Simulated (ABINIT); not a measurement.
**SnS2 (Berndtite-2T): a self-consistent loop beyond G0W0, cycle by cycle**

Wanted: G0W0 and self-consistent gaps of SnS2 (Berndtite-2T), with the cost of the cycles.

Method: PBE and many-body steps on it, plane waves, in ABINIT 10.8.3.

The database entry behind the starting cell differs from later determinations by our own check (c about 0.5 % short), so it need not match the best structure at ambient conditions.

## Step 1: The starting structure

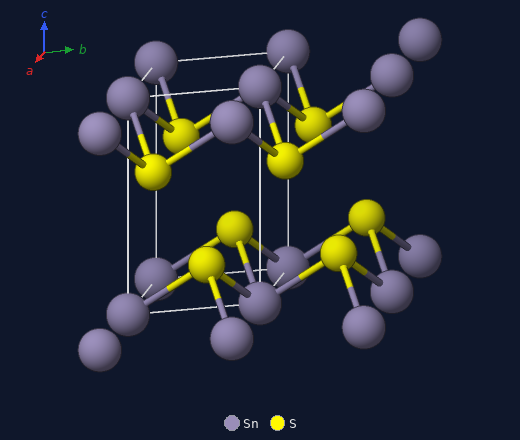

Start, viewed slightly off an axis; tin purple, sulfur yellow. 2×2×1 cells are drawn. Bonds to atoms that aren't drawn are left out. Some periodic images of atoms are drawn too.

The cell and positions come from the Crystallography Open Database and are kept as given unless a step says otherwise.

## Step 2: Empty states on the mesh, 3×3×2 mesh, 211 bands

This step: ABINIT 10.8.3; DFT, PBE, plane waves, norm-conserving pseudopotentials.

The sums over transitions need many empty states on a uniform mesh; this step solves for them.

Contents of run.abi:

```
acell 3*1.0 Angstrom
rprim 
  3.639000000016 -0.000000000004 0.000000000000
  -1.819500000005 3.151466444388 0.000000000000
  0.000000000000 0.000000000000 5.868000000000
ntypat 2
znucl 50 16
natom 3
typat 1 2 2
xred 
  0.000000000000 0.000000000000 0.000000000000
  0.333333333333 0.666666666667 0.250000000000
  0.666666666667 0.333333333333 0.750000000000
pp_dirpath "pseudos"
pseudos "Sn.upf, S.upf"
ecut 38
ngkpt 3 3 2
nshiftk 1
shiftk 0 0 0
kptopt 1
chksymbreak 0
iscf -2
irdden 1
istwfk *1
nband 211
nbdbuf 18
tolwfr 1e-09
nstep 60
prtvol 0
indata_prefix "in"
outdata_prefix "out"
tmpdata_prefix "tmp"
```

Run with:

```bash
> OMP_NUM_THREADS=1 mpirun -n 4 abinit run.abi > log
```

Numbers of over 12 decimals in the logs are rounded to 6 here.

What it wrote:

```text
.Version 10.8.3 of ABINIT. v10.8.2 released Aug 2026.

 Symmetries : space group P-3 m 1 (#164); Bravais hP (primitive hexag.)
[... echo of the input left out ...]
== DATASET  1 ==================================================================
-   mpi_nproc: 4, omp_nthreads: 1 (-1 if OMP is not activated)

--- !DatasetInfo
iteration_state: {dtset: 1, }
dimensions: {natom: 3, nkpt: 6, mband: 211, nsppol: 1, nspinor: 1, nspden: 1, mpw: 5155, }
cutoff_energies: {ecut:  38.0, pawecutdg:  -1.0, }
[...]
3.91834    3.91834    3.98976    4.01196    4.01196    4.01312    4.01312    4.01984
   4.06043    4.06858    4.07067    4.07067    4.07279    4.07347    4.08764    4.08765
   4.16654    4.17570    4.18348
 prteigrs : prtvol=0 or 1, do not print more k-points.

== END DATASET(S) ==============================================================
================================================================================

 -outvars: echo values of variables after computation  --------
            nband         211
             nkpt           6
          spgroup         164
 [... the other variables as echoed above ...]

 Calculation completed.
```

The job ended after 2.6 min (4 MPI ranks of Intel Xeon 6975P-C (Granite Rapids), shared host; peak memory 0.44 GiB; 10 min of CPU time).

This step gave:

| Item | Value |
| --- | --- |
| gap | 1.903 eV |
| k of the valence top | 0, 0, 0 |
| k of the conduction bottom | 0.3333, 0, 0.5 |
| least direct gap | 1.967 eV |
| k points computed | 6 |
| lowest point of the top converged band, above the valence top | 99.2201 eV |

On this mesh the gap is 1.903 eV.

The density comes from a self-consistent run that is not shown.

## Step 3: Screening, 3×3×2 mesh, 193 bands, screening to 163.3 eV

The RPA dielectric matrix is built and inverted for each q.

This step: RPA screening on PBE, plane waves, norm-conserving pseudopotentials.

run.abi, as its differences from that of step 2:

```diff
@@ -21,10 +21,11 @@
 chksymbreak 0
-iscf -2
-irdden 1
 istwfk *1
-nband 211
-nbdbuf 18
-tolwfr 1e-09
-nstep 60
-prtvol 0
+occopt 1
+irdwfk 1
+optdriver 3
+nband 193
+ecuteps 6
+inclvkb 2
+awtr 1
+symchi 1
 indata_prefix "in"
```

What it wrote:

```text
.Version 10.8.3 of ABINIT. v10.8.2 released Aug 2026.

 Symmetries : space group P-3 m 1 (#164); Bravais hP (primitive hexag.)
[... echo of the input left out ...]
== DATASET  1 ==================================================================
-   mpi_nproc: 4, omp_nthreads: 1 (-1 if OMP is not activated)

--- !DatasetInfo
iteration_state: {dtset: 1, }
dimensions: {natom: 3, nkpt: 6, mband: 193, nsppol: 1, nspinor: 1, nspden: 1, mpw: 5155, }
cutoff_energies: {ecut:  38.0, pawecutdg:  -1.0, }
electrons: {nelect:   3.40000000E+01, charge:   0.00000000E+00, occopt:   1.00000000E+00, tsmear:   1.00000000E-02, }

 SCREENING: Calculation of the susceptibility and dielectric matrices

 Based on a program developped by R.W. Godby, V. Olevano, G. Onida, and L. Reining.
 Incorporated in ABINIT by V. Olevano, G.-M. Rignanese, and M. Torrent.
.Using double precision arithmetic ; gwpc =  8

[... cell and pseudopotentials left out ...]
--------------------------------------------------------------------------------

 ==== K-mesh for the wavefunctions ====
 Number of points in the irreducible wedge :     6
[... list of points left out ...]
 Together with 12 symmetry operations and time-reversal symmetry
 yields    18 points in the full Brillouin Zone.

 ==== Q-mesh for the screening function ====
 Number of points in the irreducible wedge :     6
[... list of points left out ...]
 Together with 12 symmetry operations and time-reversal symmetry
 yields    18 points in the full Brillouin Zone.

 setmesh: FFT mesh size selected  =    24x   24x   45
          total number of points  =        25920

 vcoul_init : cutoff-mode = AUXILIARY_FUNCTION
 q-points for optical limit:   1
     1)      0.000010    0.000020    0.000030

- screening: taking advantage of time-reversal symmetry
- Maximum band index for partially occupied states nbvw = 17
- Remaining bands to be divided among processors   nbcw = 176
- Number of bands treated by each node ~44

 Number of electrons calculated from density =   34.0000; Expected =   34.0000
 average of density, n =  0.074868
 r_s =    1.4719
 omega_plasma =   26.3939 [eV]

 calculating chi0 at frequencies [eV] :
  1    0.000000E+00    0.000000E+00
  2    0.000000E+00    2.639395E+01

--------------------------------------------------------------------------------
  q-point number  1        q = ( 0.000000, 0.000000, 0.000000) [r.l.u.]
--------------------------------------------------------------------------------
[... chi0 elements left out ...]
 For q-point:  0.000010 0.000020 0.000030
  dielectric constant =  11.0371
  dielectric constant without local fields =  12.8446

  Average fulfillment of the sum rule on Im[epsilon] for q-point    1 :     75.16  [%]
[... wings left out ...]
  q-point number  2        q = ( 0.333333, 0.000000, 0.000000) [r.l.u.]
--------------------------------------------------------------------------------
[... chi0 elements left out ...]
  Average fulfillment of the sum rule on Im[epsilon] for q-point    2 :     78.81  [%]

 [... 4 further q-points ...]
```

Wall time 68 s (4 MPI ranks); peak memory 1.1 GiB.

This step gave:

| Property | Result |
| --- | --- |
| ε∞ with local fields, on this mesh, along the program's q direction | 11.04 |
| the same without local fields | 12.84 |
| plasma frequency | 26.39 eV |
| plane waves in the screening matrix | 313 |

Local fields lower ε∞ by 14 %. On a Γ-centred mesh this coarse the value itself is usually too large, while a short band sum pulls it down.

## Step 4: G0W0

The self-energy is evaluated for the states that the input lists, and the levels follow from it, in one-shot runs by the linearised quasiparticle equation.

This step: G0W0 on PBE, plane waves, norm-conserving pseudopotentials.

run.abi, as its differences from that of step 3:

```diff
@@ -24,8 +24,17 @@
 irdwfk 1
-optdriver 3
+optdriver 4
 nband 193
+gwcalctyp 0
+ecutsigx 38
+symsigma 1
+nkptgw 2
+kptgw 
+  0.0000000000 0.0000000000 0.0000000000
+  0.3333333333 0.0000000000 0.5000000000
+bdgw 
+  15 19
+  16 19
 ecuteps 6
-inclvkb 2
-awtr 1
-symchi 1
+irdscr 1
+ppmodel 1
 indata_prefix "in"
```

What it wrote:

```text
.Version 10.8.3 of ABINIT. v10.8.2 released Aug 2026.

 Symmetries : space group P-3 m 1 (#164); Bravais hP (primitive hexag.)
[... echo of the input left out ...]
== DATASET  1 ==================================================================
-   mpi_nproc: 4, omp_nthreads: 1 (-1 if OMP is not activated)

--- !DatasetInfo
iteration_state: {dtset: 1, }
dimensions: {natom: 3, nkpt: 6, mband: 193, nsppol: 1, nspinor: 1, nspden: 1, mpw: 5155, }
cutoff_energies: {ecut:  38.0, pawecutdg:  -1.0, }
electrons: {nelect:   3.40000000E+01, charge:   0.00000000E+00, occopt:   1.00000000E+00, tsmear:   1.00000000E-02, }

 SIGMA: Calculation of the GW corrections

 Based on a program developped by R.W. Godby, V. Olevano, G. Onida, and L. Reining.
 Incorporated in ABINIT by V. Olevano, G.-M. Rignanese, and M. Torrent.
.Using double precision arithmetic ; gwpc =  8

[... cell and pseudopotentials left out ...]
--------------------------------------------------------------------------------

 ==== K-mesh for the wavefunctions ====
 Number of points in the irreducible wedge :     6
[... list of points left out ...]
 Together with 12 symmetry operations and time-reversal symmetry
 yields    18 points in the full Brillouin Zone.

 ==== Q-mesh for screening function ====
 Number of points in the irreducible wedge :     6
[... list of points left out ...]
 Together with 12 symmetry operations and time-reversal symmetry
 yields    18 points in the full Brillouin Zone.

 vcoul_init : cutoff-mode = AUXILIARY_FUNCTION
 q-points for optical limit:   1
     1)      0.000010    0.000020    0.000030
 setmesh: FFT mesh size selected  =    36x   36x   64
          total number of points  =        82944

 Number of electrons calculated from density =   34.0000; Expected =   34.0000
 average of density, n =  0.074868
 r_s =    1.4719
 omega_plasma =   26.3939 [eV]

 === KS Band Gaps ===
  >>>> For spin  1
   Minimum direct gap =   1.9668 [eV], located at k-point      :   0.0000  0.0000  0.0000
   Fundamental gap    =   1.9035 [eV], Top of valence bands at :   0.0000  0.0000  0.0000
                                       Bottom of conduction at :   0.3333  0.0000  0.5000
 SIGMA fundamental parameters:
 PLASMON POLE MODEL  1
 number of plane-waves for SigmaX                 5155
 number of plane-waves for SigmaC and W            313
 number of plane-waves for wavefunctions          5155
 number of bands                                   193
 number of independent spin polarizations            1
 number of spinorial components                      1
 number of k-points in IBZ                           6
 number of q-points in IBZ                           6
 number of symmetry operations                      12
 number of k-points in BZ                           18
 number of q-points in BZ                           18
 number of frequencies for dSigma/dE                 9
 frequency step for dSigma/dE [eV]                0.25
 number of omega for Sigma on real axis              0
 max omega for Sigma on real axis  [eV]           0.00
 zcut for avoiding poles [eV]                     0.10

 EPSILON^-1 parameters (SCR file):
 dimension of the eps^-1 matrix on file            313
 dimension of the eps^-1 matrix used               313
 number of plane-waves for wavefunctions          5155
 number of bands                                   193
 number of q-points in IBZ                           6
 number of frequencies                               2
 number of real frequencies                          1
 number of imag frequencies                          1

 matrix elements of self-energy operator (all in [eV])

 Perturbative Calculation

--- !SelfEnergy_ee
iteration_state: {dtset: 1, }
kpoint     : [   0.000,    0.000,    0.000, ]
spin       : 1
KS_gap     :    1.967
QP_gap     :    2.907
Delta_QP_KS:    0.940
data: !SigmaeeData |
     Band     E0 <VxcDFT>   SigX SigC(E0)      Z dSigC/dE  Sig(E)    E-E0       E
       15   4.476 -13.684 -16.341   1.970   0.770  -0.298 -14.213  -0.529   3.946
       16   4.476 -13.684 -16.341   1.970   0.770  -0.298 -14.213  -0.529   3.946
       17   4.862 -13.523 -16.120   1.867   0.772  -0.295 -14.086  -0.563   4.298
       18   6.828 -13.103  -8.858  -3.773   0.797  -0.255 -12.727   0.377   7.205
       19   8.516 -10.943  -6.247  -4.318   0.808  -0.238 -10.638   0.305   8.821

--- !SelfEnergy_ee
iteration_state: {dtset: 1, }
kpoint     : [   0.333,    0.000,    0.500, ]
spin       : 1
KS_gap     :    2.444
QP_gap     :    3.349
Delta_QP_KS:    0.904
data: !SigmaeeData |
     Band     E0 <VxcDFT>   SigX SigC(E0)      Z dSigC/dE  Sig(E)    E-E0       E
       16   3.792 -12.736 -15.637   2.099   0.773  -0.294 -13.355  -0.620   3.172
       17   4.321 -13.384 -16.086   1.982   0.770  -0.298 -13.938  -0.554   3.767
       18   6.765 -12.867  -8.929  -3.497   0.795  -0.258 -12.516   0.350   7.115
       19   9.841 -11.001  -6.263  -4.381   0.804  -0.245 -10.714   0.288  10.129

== END DATASET(S) ==============================================================
================================================================================

 -outvars: echo values of variables after computation  --------
           etotal      0.0000000000E+00
            nband         193
             nkpt           6
          spgroup         164
 [... the other variables as echoed above ...]

 Calculation completed.
```

The job ended after 25 s (4 MPI ranks; peak memory 1 GiB; 98 s of CPU time).

This step gave:

```
G0W0 gap on the points computed              : 2.817 eV
starting gap on the mesh                     : 1.903 eV
k of the valence top                         : 0, 0, 0
k of the conduction bottom                   : 0.3333, 0, 0.5
Z at the valence top                         : 0.772
Z at the conduction bottom                   : 0.795
least direct G0W0 gap on the computed points : 2.907 eV
```

The gap on the mesh goes from 1.90 eV to 2.82 eV, a correction of +0.91 eV.

## Step 5: evGW0, cycle 1

This step: evGW0 on PBE, plane waves, norm-conserving pseudopotentials.

run.abi, as its differences from that of step 4:

```diff
@@ -26,12 +26,20 @@
 nband 193
-gwcalctyp 0
+gwcalctyp 10
 ecutsigx 38
 symsigma 1
-nkptgw 2
+nkptgw 6
 kptgw 
   0.0000000000 0.0000000000 0.0000000000
+  0.3333333333 0.0000000000 0.0000000000
+  0.3333333333 0.3333333333 0.0000000000
+  0.0000000000 0.0000000000 0.5000000000
   0.3333333333 0.0000000000 0.5000000000
+  0.3333333333 0.3333333333 0.5000000000
 bdgw 
-  15 19
-  16 19
+  12 21
+  12 21
+  12 21
+  12 21
+  12 21
+  12 21
 ecuteps 6
```

What it wrote:

```text
.Version 10.8.3 of ABINIT. v10.8.2 released Aug 2026.

 Symmetries : space group P-3 m 1 (#164); Bravais hP (primitive hexag.)
[... echo of the input left out ...]
== DATASET  1 ==================================================================
-   mpi_nproc: 4, omp_nthreads: 1 (-1 if OMP is not activated)

--- !DatasetInfo
iteration_state: {dtset: 1, }
dimensions: {natom: 3, nkpt: 6, mband: 193, nsppol: 1, nspinor: 1, nspden: 1, mpw: 5155, }
cutoff_energies: {ecut:  38.0, pawecutdg:  -1.0, }
electrons: {nelect:   3.40000000E+01, charge:   0.00000000E+00, occopt:   1.00000000E+00, tsmear:   1.00000000E-02, }

 SIGMA: Calculation of the GW corrections

 Based on a program developped by R.W. Godby, V. Olevano, G. Onida, and L. Reining.
 Incorporated in ABINIT by V. Olevano, G.-M. Rignanese, and M. Torrent.
.Using double precision arithmetic ; gwpc =  8

[... cell and pseudopotentials left out ...]
--------------------------------------------------------------------------------

 ==== K-mesh for the wavefunctions ====
 Number of points in the irreducible wedge :     6
[... list of points left out ...]
 Together with 12 symmetry operations and time-reversal symmetry
 yields    18 points in the full Brillouin Zone.

 ==== Q-mesh for screening function ====
 Number of points in the irreducible wedge :     6
[... list of points left out ...]
 Together with 12 symmetry operations and time-reversal symmetry
 yields    18 points in the full Brillouin Zone.

 vcoul_init : cutoff-mode = AUXILIARY_FUNCTION
 q-points for optical limit:   1
     1)      0.000010    0.000020    0.000030
 setmesh: FFT mesh size selected  =    36x   36x   64
          total number of points  =        82944

 Number of electrons calculated from density =   34.0000; Expected =   34.0000
[...]
KS_gap     :    2.444
QP_gap     :    3.349
Delta_QP_KS:    0.904
data: !SigmaeeData |
     Band     E_DFT   <VxcDFT>   E(N-1)  <Hhartree>   SigX  SigC[E(N-1)]    Z     dSigC/dE  Sig[E(N)]  DeltaE  E(N)_pert E(N)_diago
[...]
--- !SelfEnergy_ee
iteration_state: {dtset: 1, }
kpoint     : [   0.333,    0.333,    0.500, ]
spin       : 1
KS_gap     :    3.437
QP_gap     :    4.469
Delta_QP_KS:    1.032
data: !SigmaeeData |
     Band     E_DFT   <VxcDFT>   E(N-1)  <Hhartree>   SigX  SigC[E(N-1)]    Z     dSigC/dE  Sig[E(N)]  DeltaE  E(N)_pert E(N)_diago
[...]
20    10.228   -11.081    10.228    21.309    -6.352    -4.366     0.805    -0.243   -10.790     0.291    10.519    10.590
       21    11.956   -12.049    11.956    24.005    -6.586    -4.926     0.792    -0.262   -11.623     0.425    12.381    12.493

 New Fermi energy :        2.083321E-01 Ha ,    5.669005E+00 eV

 === QP Band Gaps ===
  >>>> For spin  1
   Minimum direct gap =   3.1690 [eV], located at k-point      :   0.0000  0.0000  0.0000
   Fundamental gap    =   3.0736 [eV], Top of valence bands at :   0.0000  0.0000  0.0000
                                       Bottom of conduction at :   0.3333  0.0000  0.5000

 writing QP data on file : out_QPS

 Convergence of QP corrections
 >>>>> For spin  1 <<<<<
.  kptgw no:  1; Maximum DeltaE = (   0.000   0.000) for band index:  3
.  kptgw no:  2; Maximum DeltaE = (  -0.571  -0.000) for band index:  3
.  kptgw no:  3; Maximum DeltaE = (  -0.574   0.000) for band index:  6
.  kptgw no:  4; Maximum DeltaE = (  -0.576   0.025) for band index:  2
.  kptgw no:  5; Maximum DeltaE = (  -0.412   0.001) for band index:  2
.  kptgw no:  6; Maximum DeltaE = (  -0.641   0.008) for band index:  3

== END DATASET(S) ==============================================================
================================================================================

 -outvars: echo values of variables after computation  --------
           etotal      0.0000000000E+00
            nband         193
             nkpt           6
          spgroup         164
 [... the other variables as echoed above ...]

 Calculation completed.
```

It took 2.2 min on 4 MPI ranks; peak memory 1.1 GiB; 8.7 min of CPU time.

This step gave:

```
quasiparticle gap on the mesh                         : 3.074 eV
gap of the density functional on the mesh             : 1.903 eV
k of the valence top                                  : 0, 0, 0
k of the conduction bottom                            : 0.3333, 0, 0.5
Z at the valence top                                  : 0.772
Z at the conduction bottom                            : 0.795
least direct quasiparticle gap on the computed points : 3.169 eV
```

Against G0W0 in ABINIT (3×3×2 mesh, 193 bands, screening to 163.3 eV, Godby-Needs plasmon pole), the gap moves by +0.257 eV. This first cycle still uses the starting levels; it takes the full correction, at all points of the mesh, and its linearised value is 2.817 eV.

## Step 6: evGW0, cycle 2

The corrected levels of the last cycle go back in.

run.abi, as its differences from that of step 5:

```diff
@@ -47,2 +47,3 @@
 ppmodel 1
+irdqps 1
 indata_prefix "in"
```

What it wrote:

```text
.Version 10.8.3 of ABINIT. v10.8.2 released Aug 2026.

 Symmetries : space group P-3 m 1 (#164); Bravais hP (primitive hexag.)
[... echo of the input left out ...]
== DATASET  1 ==================================================================
-   mpi_nproc: 4, omp_nthreads: 1 (-1 if OMP is not activated)

--- !DatasetInfo
iteration_state: {dtset: 1, }
dimensions: {natom: 3, nkpt: 6, mband: 193, nsppol: 1, nspinor: 1, nspden: 1, mpw: 5155, }
cutoff_energies: {ecut:  38.0, pawecutdg:  -1.0, }
[...]
.  kptgw no:  4; Maximum DeltaE = (   0.067   0.000) for band index:  7
.  kptgw no:  5; Maximum DeltaE = (  -0.064   0.000) for band index: 10
.  kptgw no:  6; Maximum DeltaE = (   0.056   0.000) for band index:  7

== END DATASET(S) ==============================================================
================================================================================

 -outvars: echo values of variables after computation  --------
           etotal      0.0000000000E+00
            nband         193
             nkpt           6
          spgroup         164
 [... the other variables as echoed above ...]

 Calculation completed.
```

The job ended after 2.2 min (4 MPI ranks; peak memory 1.1 GiB).

Numbers from this step:

```
quasiparticle gap on the mesh                         : 2.914 eV
gap of the density functional on the mesh             : 1.903 eV
k of the valence top                                  : 0, 0, 0
k of the conduction bottom                            : 0.3333, 0, 0.5
least direct quasiparticle gap on the computed points : 3.011 eV
```

Against the cycle before, the gap moves by −0.160 eV.

(Continued in part 2 of 3.)

[Paths, hosts, dates, memory and timing lines, banners, echoed tables and standing remarks are left out of the program output.]

[Logs are printed without paths, hosts, clocks, repeated set-up lines and the standing remarks that a program may print on its own settings, such as how far it seeks lower states.]

[Runs of the session that timed out or met a known fault of the program may be left out.]

[Hosts, paths, dates, database ids (printed as entryN), source tags and the programs' standing remarks are cut or masked in the printed files.]

[G0W0 gaps are taken among the corrected bands and points alone; a level outside them can change the order at an edge.]

[Where the unnamed code stands beside ABINIT at settings called matched, ABINIT's density can come from a denser mesh and the files from another edition; pairs whose starting gaps differed by over 0.03 eV were left out, so agreement reads better than it is.]
